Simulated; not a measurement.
**Magnetic state of EuSi2Ni2 from several starts**

A self-consistent run ends on one state, which hangs on the start. Several orders of EuSi2Ni2 are therefore started and their energies compared.

Main program and level: unnamed code; PBEsol with U = 6 eV on Eu f; plane-wave spin-polarised DFT, collinear, default PAW files, self-consistent single point.

## 1. The starting structure

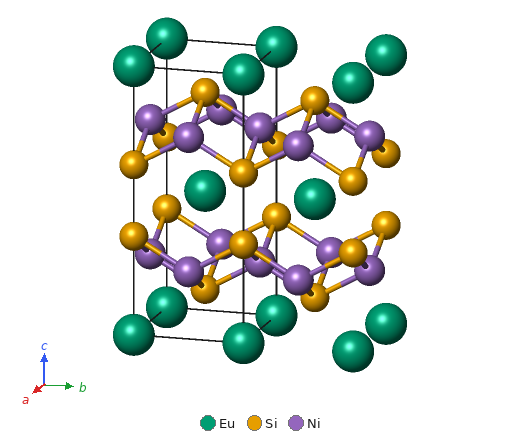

The starting structure, seen slightly off an axis (europium teal, silicon orange, nickel purple). 1×2×1 cells are drawn. This picture shows the conventional cell, with its axes. Some periodic images of atoms are drawn too.

## 2. Start 1: ferro +++

The first start has every moment pointing the same way.

Input file input.yaml:

```yaml
crystal:
  lattice:
    - [-2.0057314757, 2.0057314757, 4.8622627072]
    - [2.0057314757, -2.0057314757, 4.8622627072]
    - [2.0057314757, 2.0057314757, -4.8622627072]
  atoms:
    - { symbol: Eu, position: [0.0, 0.0, 0.0], spin: 7.0 }
    - { symbol: Si, position: [0.63324581, 0.63324581, 0.0] }
    - { symbol: Si, position: [0.36675419, 0.36675419, 0.0] }
    - { symbol: Ni, position: [0.25, 0.75, 0.5], spin: 1.0 }
    - { symbol: Ni, position: [0.75, 0.25, 0.5], spin: 1.0 }
magnetization:
  spin_polarized: true
kpoints:
  mp_grid: { grid: [14, 14, 14] }
hamiltonian:
  xc: pbesol
  hubbard:
    sites: [{ species: Eu, l: f, u_eff: 6.0 }]
    projectors: ortho-atomic
scf:
  occupations: { method: fermi_dirac, width: 0.05 }
checkpoint:
  write: ground.run
  compress: false
  write_wavefunctions: false
  write_every: 100000
```

Command:

```
$ dft run input.yaml --threads 4 --pin off --max-ram 8192MiB --backend cpu --events-out ev --progress --plain --runs-dir out
```

Numbers of over 12 decimals in the logs are rounded to 6 here.

Output:

```text
Engine: dft, x86_64-unknown-linux-gnu
Pseudopotentials: kind: paw
Pseudopotential: Eu, paw, valence charge 17, recommended cutoff 420 eV (normal), Eu.paw
Pseudopotential: Si, paw, valence charge 4, recommended cutoff 420 eV (normal), Si.paw
Pseudopotential: Ni, paw, valence charge 18, recommended cutoff 420 eV (normal), Ni.paw
Functional definition: PBEsol
  exchange = pbesol_x
  correlation = pbesol_c
Crystal: 5 atoms, lattice volume = 78.243 Å³
Basis set: ecut = 420 eV, 1525 PW (Γ)
Bands: 44, of which v1, the nominal top of the filled ones, is band 31 counted from 1 (30 counted from 0)
Symmetry: 16 space group operations
Space group: I4/mmm (ITA 139), of the structure as read, at distance tolerance 4.3e-5 Å
Magnetic group: BNS 139.531 (UNI 1191), of the structure as read, at distance tolerance 4.3e-5 Å
k-points: 244 of 2744
Non-local potential: Eu, projectors of the file, l = 0: 3, l = 1: 2, l = 2: 2, l = 3: 3
Non-local potential: Si, projectors of the file, l = 0: 2, l = 1: 2, l = 2: 2
Non-local potential: Ni, projectors of the file, l = 0: 3, l = 1: 2, l = 2: 3, l = 3: 1
PAW form: soft (Blöchl's): semilocal exchange-correlation on the pseudo side does not see the compensation charge
PAW frozen core: Eu, regenerated for the run's functional, and the local potential with it (the file was generated under x = pbe(κ = 0.804, μ = 0.219515), c = pbe(β = 0.066725))
PAW frozen core: Si, regenerated for the run's functional, and the local potential with it (the file was generated under x = pbe(κ = 0.804, μ = 0.219515), c = pbe(β = 0.066725))
PAW frozen core: Ni, regenerated for the run's functional, and the local potential with it (the file was generated under x = pbe(κ = 0.804, μ = 0.219515), c = pbe(β = 0.066725))
PAW one-centre angular grid: Eu, 590 points (default); XC on 64 Gauss nodes
PAW one-centre angular grid: Si, 110 points (default); XC on 64 Gauss nodes
PAW one-centre angular grid: Ni, 590 points (default); XC on 64 Gauss nodes
Initial density: superposition of atomic densities (chi_scale 0.1, normalization cell)
Starting moments: Σ|m| = 2 μB on 2 of 5 sites
Initial wavefunctions: pseudopotential atomic-orbital guess
Functional: x = pbesol(κ = 0.804, μ = 0.123457), c = pbesol(β = 0.046)
SCF iter   1: F=—  HF=-21519.691078 eV  |F-HF|=—  |Δ(HF+E_count)|=         —  Δρ=9.29e-2 (↑3.63e-2 ↓9.29e-2)  dr2=6.34e0  dr2_m=2.30e0  M=7.347 μB ∫|m|=7.418 μB  β_m=0.30  ethr=3.10e-3  ⟨swp⟩=6.2  Hψ=86350  notcnv=0  defer=100
preconditioner: auto → Kerker (q_TF=auto, 2.617 Å⁻¹)  [metal: Δε(μ)=0.002 eV  Ē_g=10.885 eV  σ=0.050 eV  W_gap=0.01  n_scr=32 (ndim 8)  ℏωp=27.5 eV  f_vac=0.000  D(μ)=2.74/eV (n_scr^D=22)]
spin=Collinear: Kerker preconditioning applied to the charge; magnetization (m = ρ↑ − ρ↓) channel mixes plain (no charge-response kernel on spin).
SCF iter   2: F=—  HF=-21519.739605 eV  |F-HF|=—  |Δ(HF+E_count)|=   4.85e-2  Δρ=5.35e-2 (↑5.35e-2 ↓2.62e-2)  dr2=1.13e0  dr2_m=8.60e-1  M=7.604 μB ∫|m|=7.686 μB  β_m=0.36  ethr=3.10e-3  ⟨swp⟩=2.5  Hψ=40484  notcnv=0
SCF iter   3: F=—  HF=-21520.067912 eV  |F-HF|=—  |Δ(HF+E_count)|=   3.28e-1  Δρ=5.01e-2 (↑2.08e-2 ↓5.01e-2)  dr2=1.87e0  dr2_m=7.12e-1  M=7.395 μB ∫|m|=7.473 μB  β_m=0.40  ethr=1.86e-3  ⟨swp⟩=2.8  Hψ=40223  notcnv=0
SCF iter   4: F=—  HF=-21520.342550 eV  |F-HF|=—  |Δ(HF+E_count)|=   2.75e-1  Δρ=2.09e-2 (↑2.09e-2 ↓5.70e-3)  dr2=2.35e-1  dr2_m=9.74e-2  M=7.424 μB ∫|m|=7.497 μB  β_m=0.54  ethr=1.86e-3  ⟨swp⟩=2.9  Hψ=34900  notcnv=0  defer=1
SCF iter   5: F=—  HF=-21520.401075 eV  |F-HF|=—  |Δ(HF+E_count)|=   5.85e-2  Δρ=8.49e-3 (↑8.49e-3 ↓4.62e-3)  dr2=9.45e-2  dr2_m=7.20e-3  M=7.288 μB ∫|m|=7.349 μB  β_m=0.60  ethr=3.86e-4  ⟨swp⟩=4.1  Hψ=51650  notcnv=0  defer=1
SCF iter   6: F=—  HF=-21520.396505 eV  |F-HF|=—  |Δ(HF+E_count)|=   4.57e-3  Δρ=2.15e-3 (↑2.15e-3 ↓1.26e-3)  dr2=4.07e-3  dr2_m=1.24e-3  M=7.225 μB ∫|m|=7.277 μB  β_m=0.78  ethr=1.55e-4  ⟨swp⟩=2.5  Hψ=32102  notcnv=0
SCF iter   7: F=—  HF=-21520.423495 eV  |F-HF|=—  |Δ(HF+E_count)|=   2.70e-2  Δρ=3.88e-3 (↑3.88e-3 ↓2.26e-3)  dr2=1.54e-2  dr2_m=3.38e-3  M=7.188 μB ∫|m|=7.238 μB  β_m=0.78  ethr=6.67e-6  ⟨swp⟩=2.4  Hψ=37024  notcnv=0
SCF iter   8: F=—  HF=-21520.428422 eV  |F-HF|=—  |Δ(HF+E_count)|=   4.93e-3  Δρ=2.04e-3 (↑2.04e-3 ↓8.58e-4)  dr2=3.92e-3  dr2_m=9.95e-4  M=7.180 μB ∫|m|=7.229 μB  β_m=0.89  ethr=6.67e-6  ⟨swp⟩=2.7  Hψ=40810  notcnv=0  defer=1
SCF iter   9: F=—  HF=-21520.429519 eV  |F-HF|=—  |Δ(HF+E_count)|=   1.10e-3  Δρ=1.09e-3 (↑1.09e-3 ↓2.68e-4)  dr2=1.12e-3  dr2_m=2.31e-4  M=7.166 μB ∫|m|=7.215 μB  β_m=0.83  ethr=6.43e-6  ⟨swp⟩=2.5  Hψ=39076  notcnv=0
SCF iter  10: F=—  HF=-21520.429433 eV  |F-HF|=—  |Δ(HF+E_count)|=   8.53e-5  Δρ=4.97e-4 (↑4.97e-4 ↓3.87e-4)  dr2=4.15e-4  dr2_m=3.61e-5  M=7.163 μB ∫|m|=7.211 μB  β_m=0.92  ethr=1.83e-6  ⟨swp⟩=2.5  Hψ=37712  notcnv=0
[...]
Initial density: handed on by an earlier stage of this run
Starting moments: Σ|m| = 2 μB on 2 of 5 sites; this step starts from the density that it was given
[...]
iteration 1: the SCF starts in the orbital order of the open f shells that the search before it chose, by its bands or by converging an SCF in each of two, with that order's moments; no other order was found more than 0.2 meV higher (one found slightly lower counts as degenerate)
preconditioner: auto → Kerker (q_TF=auto, 2.617 Å⁻¹)  [metal: Δε(μ)=0.003 eV  Ē_g=10.597 eV  σ=0.050 eV  W_gap=0.02  n_scr=32 (ndim 8)  ℏωp=27.5 eV  f_vac=0.000  D(μ)=3.44/eV (n_scr^D=32)]
spin=Collinear: Kerker preconditioning applied to the charge; magnetization (m = ρ↑ − ρ↓) channel mixes plain (no charge-response kernel on spin).
[...]
Mixer restart at iter 2: flushing history
SCF iter   3: F=—  HF=-21520.430907 eV  |F-HF|=—  |Δ(HF+E_count)|=   1.44e-3  Δρ=1.68e-3 (↑1.66e-3 ↓1.68e-3)  dr2=5.37e-3  dr2_m=2.10e-5  M=7.160 μB ∫|m|=7.208 μB  β_m=0.26  ethr=3.26e-7  ⟨swp⟩=3.1  Hψ=52860  notcnv=0  defer=20
SCF iter   4: F=—  HF=-21520.430252 eV  |F-HF|=—  |Δ(HF+E_count)|=   6.55e-4  Δρ=5.35e-4 (↑5.35e-4 ↓3.58e-4)  dr2=1.45e-3  dr2_m=1.13e-5  M=7.161 μB ∫|m|=7.209 μB  β_m=0.31  ethr=3.26e-7  ⟨swp⟩=2.0  Hψ=39951  notcnv=0  defer=17
SCF iter   5: F=—  HF=-21520.430078 eV  |F-HF|=—  |Δ(HF+E_count)|=   1.74e-4  Δρ=2.07e-4 (↑2.07e-4 ↓1.99e-4)  dr2=4.60e-4  dr2_m=1.05e-7  M=7.160 μB ∫|m|=7.208 μB  β_m=0.54  ethr=3.26e-7  ⟨swp⟩=2.0  Hψ=35564  notcnv=0  defer=67
SCF iter   6: F=—  HF=-21520.429948 eV  |F-HF|=—  |Δ(HF+E_count)|=   1.31e-4  Δρ=1.41e-4 (↑1.41e-4 ↓1.41e-4)  dr2=3.82e-5  dr2_m=2.34e-6  M=7.158 μB ∫|m|=7.206 μB  β_m=0.77  ethr=3.26e-7  ⟨swp⟩=2.0  Hψ=33865  notcnv=0  defer=78
SCF iter   7: F=—  HF=-21520.429965 eV  |F-HF|=—  |Δ(HF+E_count)|=   1.75e-5  Δρ=9.70e-5 (↑9.70e-5 ↓7.19e-5)  dr2=1.75e-5  dr2_m=5.18e-7  M=7.156 μB ∫|m|=7.205 μB  β_m=0.89  ethr=6.27e-8  ⟨swp⟩=2.1  Hψ=29569  notcnv=0  defer=74
SCF iter   8: F=—  HF=-21520.429968 eV  |F-HF|=—  |Δ(HF+E_count)|=   2.57e-6  Δρ=5.99e-5 (↑5.99e-5 ↓5.09e-5)  dr2=7.06e-6  dr2_m=8.75e-8  M=7.156 μB ∫|m|=7.204 μB  β_m=0.79  ethr=2.87e-8  ⟨swp⟩=1.5  Hψ=23048  notcnv=0  defer=70
SCF iter   9: F=—  HF=-21520.429967 eV  |F-HF|=—  |Δ(HF+E_count)|=   3.11e-7  Δρ=7.50e-6 (↑7.50e-6 ↓6.55e-6)  dr2=1.09e-7  dr2_m=1.24e-8  M=7.156 μB ∫|m|=7.204 μB  β_m=0.90  ethr=1.16e-8  ⟨swp⟩=2.6  Hψ=32332  notcnv=0  defer=68
SCF iter  10: F=—  HF=-21520.429967 eV  |F-HF|=—  |Δ(HF+E_count)|=   3.26e-8  Δρ=4.89e-6 (↑4.89e-6 ↓3.43e-6)  dr2=4.64e-8  dr2_m=4.94e-10  M=7.156 μB ∫|m|=7.204 μB  β_m=0.95  ethr=1.78e-10  ⟨swp⟩=2.0  Hψ=33135  notcnv=0  defer=68
SCF iter  11: F=-21520.429967 eV  HF=-21520.429967 eV  |F-HF|=2.80e-9  |Δ(HF+E_count)|=   2.95e-9  Δρ=1.40e-6 (↑1.40e-6 ↓6.16e-7)  dr2=2.79e-9  dr2_m=1.94e-10  M=7.156 μB ∫|m|=7.204 μB  ethr=7.60e-11  ⟨swp⟩=1.5  Hψ=50266  notcnv=0
SCF 1 converged in 11 iterations: F = -21520.429967 eV  dr2 = 2.79e-9
  greatest PAW one-centre occupation: 1.001 electrons in one spin orbital (limit 2), on the Ni atom at site 4 (counted from 0), in its partial waves of l = 1
SCF converged after 22 iterations (11 of them in the search for the orbital order of the open f shells)
Magnetization: 7.1558 μB (34.0779 up, 26.9221 down)
Absolute magnetization: 7.2050 μB (∫|ρ↑−ρ↓|, with the PAW one-centre terms)
Spin contamination: 0.0586 ħ² per cell (⟨S²⟩ above its minimum at these occupations)
Per-site moments (μB) at R_I (Å): [(6.835028, 1.286371), (-0.00264039, 0.950725), (-0.00264039, 0.950725), (0.031143, 0.950725), (0.031143, 0.950725)]
Free energy (F): -21520.429967 eV
Harris-Foulkes:  -21520.429967 eV  (|F-HF|=2.80e-9)
Internal energy: -21520.401123 eV  (E = F + TS)
E sigma→0 (E₀):  -21520.415545 eV
Entropy (-TS):   -0.028844 eV (-5.769 meV/atom)
Fermi energy:    13.372791 eV
--- Per-component energies (eV) ---
  E_band       = -642.768681
  E_kinetic    = 1009.535724
  E_local      = -11127.803062  (includes V_loc(G=0)·N_el)
  E_nonlocal   = 1799.692873
  E_hartree    = 4747.977171
  E_xc         = -459.265483
  E_vxc        = -521.282622  (∫ρ·V_xc dr)
  E_hubbard    = 0.411130  (on-site DFT+U / exact-exchange correction)
  E_vhub       = -19.843207  (the Hubbard potential's part of the band-sum identity)
  E_paw        = -10476.595159  (= ΣΔE_a)
  E_vpaw       = -1279.028428  (= ΣTr[D̂ρ^β])
  E_aug_tail   = 0.001010  (compensation charges beyond the density's cutoff)
  E_ewald      = -7015.399858
  E_core_change = 1.044530  (= ΣΔE_core)
  E_smearing   = -0.028844  (= −TS)
  E_closure    = -0.000000  (closes the sum)
  Σ components = -21520.429967   (vs F -21520.429967, Δ=0.00e0)
Occupation matrices written to <dir>
```

The job ended after 86 s (4 threads of Intel Xeon Platinum 8259CL at 2.50GHz (Skylake/Cascade Lake), shared host; peak memory 1.7 GiB; 5.4 min of CPU time).

Site moment by atom:

```tsv
atom	site moment (μB)
Eu1	6.84
Si2	0.00
Si3	0.00
Ni4	0.03
Ni5	0.03
```

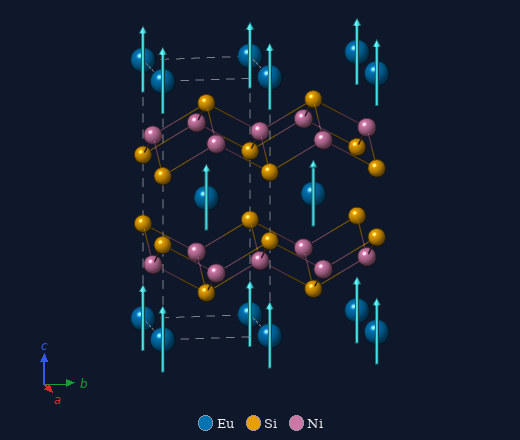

Site moment as arrows, the longest 6.84 μB. Up and down stand for the sign. Arrows give size and sign along the axis of quantisation, drawn up and down the page. 1×2×1 conventional cells are drawn. Some periodic images of atoms are drawn too.

The run ends ferromagnetic, with moments up to 6.84 μB; some typed moments fell under 0.15 μB.

## 3. Order 2, typed as ferri ++−

Now an order with opposed moments, at the same cutoff and smearing.

input.yaml: that of step 2 with these lines changed.

```diff
@@ -10,3 +10,3 @@
     - { symbol: Ni, position: [0.25, 0.75, 0.5], spin: 1.0 }
-    - { symbol: Ni, position: [0.75, 0.25, 0.5], spin: 1.0 }
+    - { symbol: Ni, position: [0.75, 0.25, 0.5], spin: -1.0 }
 magnetization:
```

Output:

```text
[...]
Crystal: 5 atoms, lattice volume = 78.243 Å³
Basis set: ecut = 420 eV, 1525 PW (Γ)
Bands: 44, of which v1, the nominal top of the filled ones, is band 31 counted from 1 (30 counted from 0)
Symmetry: 8 space group operations
[...]
k-points: 244 of 2744 (time reversal used)
[...]
Starting moments: Σ|m| = 2 μB on 2 of 5 sites
[...]
SCF iter   1: F=—  HF=-21519.681109 eV  |F-HF|=—  |Δ(HF+E_count)|=         —  Δρ=7.31e-2 (↑7.31e-2 ↓7.09e-2)  dr2=6.44e0  dr2_m=2.43e0  M=6.842 μB ∫|m|=7.335 μB  β_m=0.30  ethr=3.10e-3  ⟨swp⟩=5.8  Hψ=85103  notcnv=0  defer=233
[...]
SCF iter  12: F=-21520.429967 eV  HF=-21520.429967 eV  |F-HF|=1.92e-8  |Δ(HF+E_count)|=   5.17e-9  Δρ=3.05e-6 (↑3.05e-6 ↓2.52e-6)  dr2=2.10e-8  dr2_m=2.00e-10  M=7.156 μB ∫|m|=7.204 μB  ethr=1.38e-10  ⟨swp⟩=2.0  Hψ=49464  notcnv=0
SCF 1 converged in 12 iterations: F = -21520.429967 eV  dr2 = 2.10e-8
[...]
SCF converged after 24 iterations (12 of them in the search for the orbital order of the open f shells)
Magnetization: 7.1558 μB (34.0779 up, 26.9221 down)
Absolute magnetization: 7.2050 μB (∫|ρ↑−ρ↓|, with the PAW one-centre terms)
[...]
Per-site moments (μB) at R_I (Å): [(6.835030, 1.286371), (-0.00264048, 0.950725), (-0.00264048, 0.950725), (0.031143, 0.950725), (0.031144, 0.950725)]
Free energy (F): -21520.429967 eV
[...]
Internal energy: -21520.401123 eV  (E = F + TS)
E sigma→0 (E₀):  -21520.415545 eV
Entropy (-TS):   -0.028844 eV (-5.769 meV/atom)
Fermi energy:    13.372806 eV
[...]
Occupation matrices written to <dir>
```

Wall time 2.3 min (4 threads); peak memory 1.8 GiB.

Site moment by atom:

```tsv
atom	site moment (μB)
Eu1	6.84
Si2	0.00
Si3	0.00
Ni4	0.03
Ni5	0.03
```

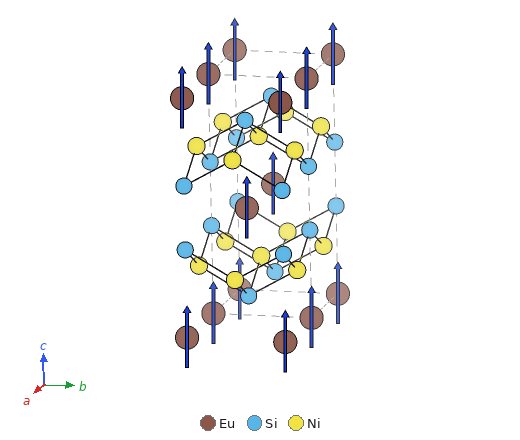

Site moment as arrows, the longest 6.84 μB. Up and down stand for the sign. Arrows give size and sign along the axis of quantisation, drawn up and down the page. 2×1×1 conventional cells are drawn. Some periodic images of atoms are drawn too.

The run ends ferromagnetic, with moments up to 6.84 μB; some typed moments fell under 0.15 μB.

## 4. Run 3 (antiferro q=(0,1/2,0) +−+−+−)

Wavevectors q are in fractions of the reciprocal vectors of the first cell as typed.

This order needs a doubled cell of 10 atoms.

input.yaml, the sections that differ from step 3:

```yaml
crystal:
  lattice:
    - [-2.0057314757, 2.0057314757, 4.8622627072]
    - [4.0114629514, -4.0114629514, 9.7245254144]
    - [2.0057314757, 2.0057314757, -4.8622627072]
  atoms:
    - { symbol: Eu, position: [0.0, 0.0, 0.0], spin: 7.0 }
    - { symbol: Eu, position: [0.0, 0.5, 0.0], spin: -7.0 }
    - { symbol: Si, position: [0.63324581, 0.316622905, 0.0] }
    - { symbol: Si, position: [0.63324581, 0.816622905, 0.0] }
    - { symbol: Si, position: [0.36675419, 0.183377095, 0.0] }
    - { symbol: Si, position: [0.36675419, 0.683377095, 0.0] }
    - { symbol: Ni, position: [0.25, 0.375, 0.5], spin: 1.0 }
    - { symbol: Ni, position: [0.25, 0.875, 0.5], spin: -1.0 }
    - { symbol: Ni, position: [0.75, 0.125, 0.5], spin: 1.0 }
    - { symbol: Ni, position: [0.75, 0.625, 0.5], spin: -1.0 }
kpoints:
  mp_grid: { grid: [14, 7, 14] }
# magnetization, hamiltonian, scf, checkpoint: as in step 3
```

Output:

```text
Engine: dft, x86_64-unknown-linux-gnu
Pseudopotentials: kind: paw
Pseudopotential: Eu, paw, valence charge 17, recommended cutoff 420 eV (normal), Eu.paw
Pseudopotential: Si, paw, valence charge 4, recommended cutoff 420 eV (normal), Si.paw
Pseudopotential: Ni, paw, valence charge 18, recommended cutoff 420 eV (normal), Ni.paw
Functional definition: PBEsol
  exchange = pbesol_x
  correlation = pbesol_c
Crystal: 10 atoms, lattice volume = 156.485 Å³
Basis set: ecut = 420 eV, 3053 PW (Γ)
[...]
SCF iter   5: F=—  HF=-43040.790851 eV  |F-HF|=—  |Δ(HF+E_count)|=   1.12e-1  Δρ=9.90e-3 (↑9.90e-3 ↓9.90e-3)  dr2=4.36e-1  dr2_m=1.93e-2  M=0.000 μB ∫|m|=14.497 μB  β_m=0.59  ethr=3.96e-4  ⟨swp⟩=9.1  Hψ=170896  notcnv=0  defer=236
SCF iter   6: F=—  HF=-43040.858912 eV  |F-HF|=—  |Δ(HF+E_count)|=   6.81e-2  Δρ=1.89e-2 (↑1.89e-2 ↓1.88e-2)  dr2=1.70e0  dr2_m=6.56e-3  M=-0.000 μB ∫|m|=14.394 μB  β_m=0.42  ethr=3.58e-4  ⟨swp⟩=4.8  Hψ=117029  notcnv=0  defer=109  recentre
Error: SIGTERM received: cancelled by the caller after 6 completed SCF iterations
```

Wall time 5 min (4 threads); peak memory 6.2 GiB.

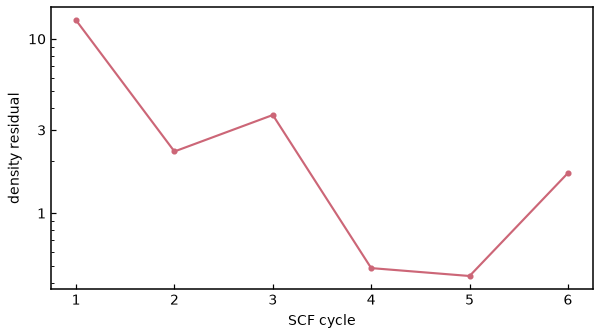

Residual by cycle in this run.

The run was cut off at its time limit.

After 6 cycles the residual stands at 1.7.

The program's message: “Error: SIGTERM received: cancelled by the caller after 6 completed SCF iterations”

(Part 1 of 2 ends here.)

[Logs and program files are shortened in this print: banners, set-up blocks, solver, clock and traceback lines can be left out without a mark of their own.]

[Logs are printed without paths, hosts, clocks, repeated set-up lines and the standing remarks that a program may print on its own settings, such as how far it seeks lower states.]

[Hosts, paths, dates, database ids (printed as entryN), source tags and the programs' standing remarks are cut or masked in the printed files.]

[Where a cell is said to come from a database of computed structures, the database is the Materials Project.]
